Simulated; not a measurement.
BN: single-point calculation

- system: BN (6 atoms in the cell)
- method: DFT, PBE, plane waves, PAW, no spin polarisation

The structure derives from a Materials Project entry. Figures and captions count atoms from 1; the log counts them from 0 in places.

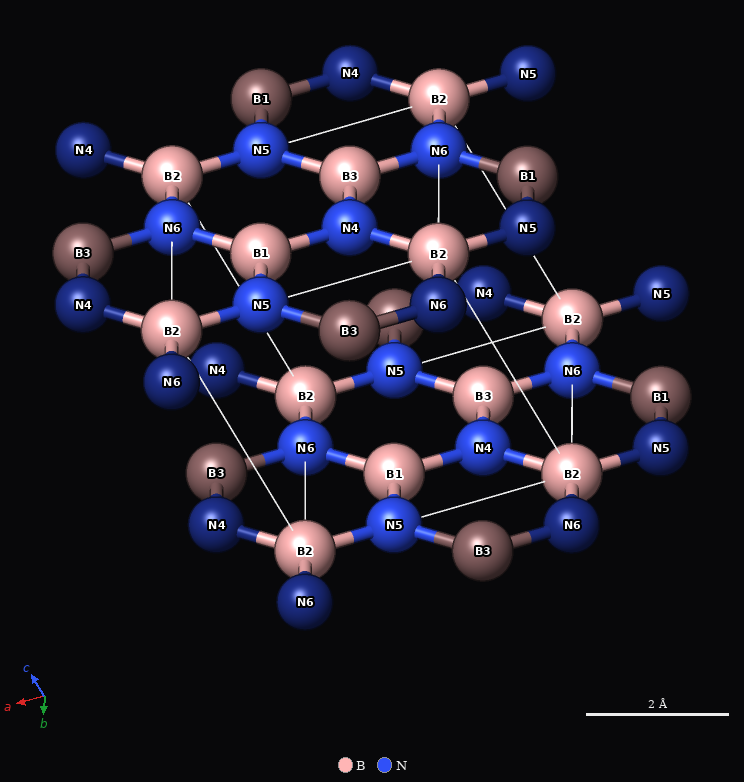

The input geometry (ball-and-stick view of the cell of the calculation, seen at an oblique angle; neighbours outside the cell are drawn fainter; atoms are numbered from 1 in the order of the input). Near neighbours in the crystal (not all of them lie inside the picture): B has 3 N at 1.45 Å; N has 3 B at 1.45 Å.

### Key numbers

| quantity | value |
| --- | --- |
| outcome | converged |
| space group (tolerance 0.01 Å) | Fmm2 (42) |
| electrons treated | 24 |
| free energy | −1627.2906 eV |
| Fermi energy | 4.646 eV |
| gap on the k-point mesh | 4.34 eV |
| pressure | 0.01 GPa |
| largest force (length of the vector) | under 0.001 eV/Å |
| hardware | 1 thread of Intel Xeon (Granite Rapids), 64 GiB of memory available, shared host |
| wall time | 4.8 s |
| peak memory | 0.43 GiB |

### Notes

Settings chosen away from the usual ones: scf.occupations.width set to 0.01 (from 0.02).

### Input file
```yaml
crystal:
  lattice:
    - [0.0, 0.0, 4.350904587]
    - [-3.7683739983, 0.0, 2.1754522935]
    - [0.0, -4.2272696716, 2.1754522935]
  atoms:
    - { symbol: B, position: [0.6666911232, 0.6666666667, 0.0] }
    - { symbol: B, position: [2.44565e-05, 0.0, 0.0] }
    - { symbol: B, position: [0.3333577898, 0.3333333333, 0.0] }
    - { symbol: "N", position: [0.3333422002, 0.6666666667, 0.0] }
    - { symbol: "N", position: [0.6666755335, 0.0, 0.0] }
    - { symbol: "N", position: [8.8668e-06, 0.3333333333, 0.0] }
basis:
  ecutwfc: 420
kpoints:
  mp_grid: { grid: [8, 8, 8] }
hamiltonian:
  xc: pbe
scf:
  occupations: { method: gaussian, width: 0.01 }
output:
  forces: true
  eigenvalues: true
  stress: true
```

Run as:
```bash
dft run input.yaml --threads 1 --pin off --max-ram 2560MiB --backend cpu --events-out ev --progress --plain --runs-dir out
```

### Log
```
Engine: dft, x86_64-unknown-linux-gnu
Pseudopotentials: kind: paw
Pseudopotential: B, paw, valence charge 3, recommended cutoff 420 eV (normal), B.paw
Pseudopotential: N, paw, valence charge 5, recommended cutoff 420 eV (normal), N.paw
Functional definition: PBE
  parameter kappa = 0.804
  parameter beta = 0.06672455060314922
  exchange = pbe_x(kappa = kappa, mu = beta*pi^2/3)
  correlation = pbe_c(beta = beta)
Crystal: 6 atoms, lattice volume = 69.310 Å³
Basis set: ecut = 420 eV, 1341 PW (Γ), exchange–correlation on 60×60×64 points (8 copies of the dense FFT grid, shifted against one another)
Bands: 18, of which v1, the nominal top of the filled ones, is band 12 counted from 1 (11 counted from 0)
Symmetry: 12 space group operations
Space group: Fmm2 (ITA 42), of the structure as read, at distance tolerance 4.1e-5 Å
k-points: 95 of 512 (time reversal used)
Non-local potential: B, projectors of the file, l = 0: 2, l = 1: 2, l = 2: 1
Non-local potential: N, projectors of the file, l = 0: 2, l = 1: 2, l = 2: 1
PAW form: soft (Blöchl's): semilocal exchange-correlation on the pseudo side does not see the compensation charge
PAW one-centre angular grid: B, 110 points (default); XC on 64 Gauss nodes
PAW one-centre angular grid: N, 110 points (default); XC on 64 Gauss nodes
Initial density: superposition of atomic densities (neutral atoms: chi_scale 0, normalization atom), corrected by the library's trained network
Initial wavefunctions: pseudopotential atomic-orbital guess
Functional: x = pbe(κ = 0.804, μ = 0.2195149727645171), c = pbe(β = 0.06672455060314922)
SCF iter   1: F=—  HF=-1627.287461 eV  |F-HF|=—  |Δ(HF+E_count)|=         —  Δρ=3.83e-3  dr2=3.37e-3  ethr=1.77e-3  ⟨swp⟩=6.7  Hψ=9613  notcnv=0
preconditioner: auto → none  [insulator: Δε(μ)=4.305 eV  Ē_g=15.293 eV  σ=0.010 eV  W_gap=1.00  n_scr=16 (ndim 8)  ℏωp=21.9 eV  f_vac=0.238  D(μ)=0.00/eV (n_scr^D=0)  ε∞_Penn≈3.0]
SCF iter   2: F=—  HF=-1627.289912 eV  |F-HF|=—  |Δ(HF+E_count)|=   2.45e-3  Δρ=1.69e-3  dr2=6.01e-4  ethr=1.40e-5  ⟨swp⟩=2.6  Hψ=4085  notcnv=0  defer=154
SCF iter   3: F=—  HF=-1627.290425 eV  |F-HF|=—  |Δ(HF+E_count)|=   5.13e-4  Δρ=7.97e-4  dr2=1.09e-4  ethr=2.51e-6  ⟨swp⟩=2.1  Hψ=2853  notcnv=0  defer=59
automatic band count: iteration 3 solves 17 bands in place of 18: the levels show a gap, and the empty bands left out lie too high to hold charge; the band table lists the bands solved (type scf.n_extra_bands for more)
SCF iter   4: F=—  HF=-1627.290600 eV  |F-HF|=—  |Δ(HF+E_count)|=   1.74e-4  Δρ=6.71e-5  dr2=1.72e-6  ethr=4.53e-7  ⟨swp⟩=2.0  Hψ=3104  notcnv=0  defer=59
SCF iter   5: F=—  HF=-1627.290638 eV  |F-HF|=—  |Δ(HF+E_count)|=   3.85e-5  Δρ=1.76e-5  dr2=1.32e-7  ethr=7.18e-9  ⟨swp⟩=2.0  Hψ=2935  notcnv=0  defer=59
SCF iter   6: F=-1627.290638 eV  HF=-1627.290638 eV  |F-HF|=7.53e-9  |Δ(HF+E_count)|=   5.86e-8  Δρ=3.60e-6  dr2=4.56e-9  ethr=4.17e-10  ⟨swp⟩=6.9  Hψ=6958  notcnv=0
SCF 1 converged in 6 iterations: F = -1627.290638 eV  dr2 = 4.56e-9
  greatest PAW one-centre occupation: 0.796 electrons in one spin orbital (limit 2), on the N atom at site 5 (counted from 0), in its partial waves of l = 0
SCF converged after 6 iterations
Free energy (F): -1627.290638 eV
Harris-Foulkes:  -1627.290638 eV  (|F-HF|=7.53e-9)
Internal energy: -1627.290638 eV  (E = F + TS)
E sigma→0 (E₀):  -1627.290638 eV
Fermi energy:    4.646480 eV
--- Per-component energies (eV) ---
  E_band       = -111.927018
  E_kinetic    = 548.270068
  E_local      = -1462.453090  (includes V_loc(G=0)·N_el)
  E_nonlocal   = 173.119537
  E_hartree    = 519.895246
  E_xc         = -276.008202
  E_vxc        = -342.332117  (∫ρ·V_xc dr)
  E_paw        = -620.268741  (= ΣΔE_a)
  E_vpaw       = -68.320109  (= ΣTr[D̂ρ^β])
  E_aug_tail   = 0.000301  (compensation charges beyond the density's cutoff)
  E_ewald      = -509.845757
  E_smearing   = -0.000000  (= −TS)
  E_closure    = -0.000000  (closes the sum)
  Σ components = -1627.290638   (vs F -1627.290638, Δ=0.00e0)
--- Forces (eV/Å), atoms counted from 1 ---
  atom   1  B     -0.00000000     0.00000000    -0.00001367
  atom   2  B     -0.00000000     0.00000000    -0.00001367
  atom   3  B      0.00000000     0.00000000    -0.00001367
  atom   4  N      0.00000000    -0.00000000     0.00001490
  atom   5  N      0.00000000    -0.00000000     0.00001490
  atom   6  N      0.00000000    -0.00000000     0.00001490
  max |Σ_I F_I| component: 3.68e-6 eV/Å
--- Stress (GPa, compression-positive) ---
       -0.005911       0.000000       0.000000
        0.000000       0.041727      -0.000000
        0.000000      -0.000000      -0.006920
  P = ⅓ Tr σ = 0.0096 GPa (0.096 kbar)
--- Band table (eV; the first three rows and the last of 95) ---
  k-point 0: bands = ["-15.1796", "-11.5320", "-11.5320", "-5.4061", "-5.4061", "-4.6990", "-4.6990", "-2.4669", "1.0990", "1.0992", "2.4145", "2.4145", "6.8147", "7.0172", "7.0172", "13.9834", "13.9945"]
  k-point 1: bands = ["-15.1745", "-11.5326", "-11.5326", "-5.4068", "-5.4068", "-4.7007", "-4.7007", "-2.5556", "1.0984", "1.0990", "2.4243", "2.4243", "7.0422", "7.0422", "7.1476", "13.9841", "13.9920"]
  k-point 2: bands = ["-15.1619", "-11.5343", "-11.5343", "-5.4092", "-5.4092", "-4.7050", "-4.7050", "-2.7578", "1.0974", "1.0992", "2.4471", "2.4471", "7.1061", "7.1061", "8.0543", "13.9757", "13.9861"]
  k-point 94: bands = ["-14.0033", "-12.7636", "-12.7636", "-5.1370", "-5.1370", "-2.6278", "-1.7425", "-1.7425", "-1.4395", "-0.5072", "0.7429", "0.7429", "8.7702", "8.7702", "10.3201", "10.9870", "10.9870"]
```
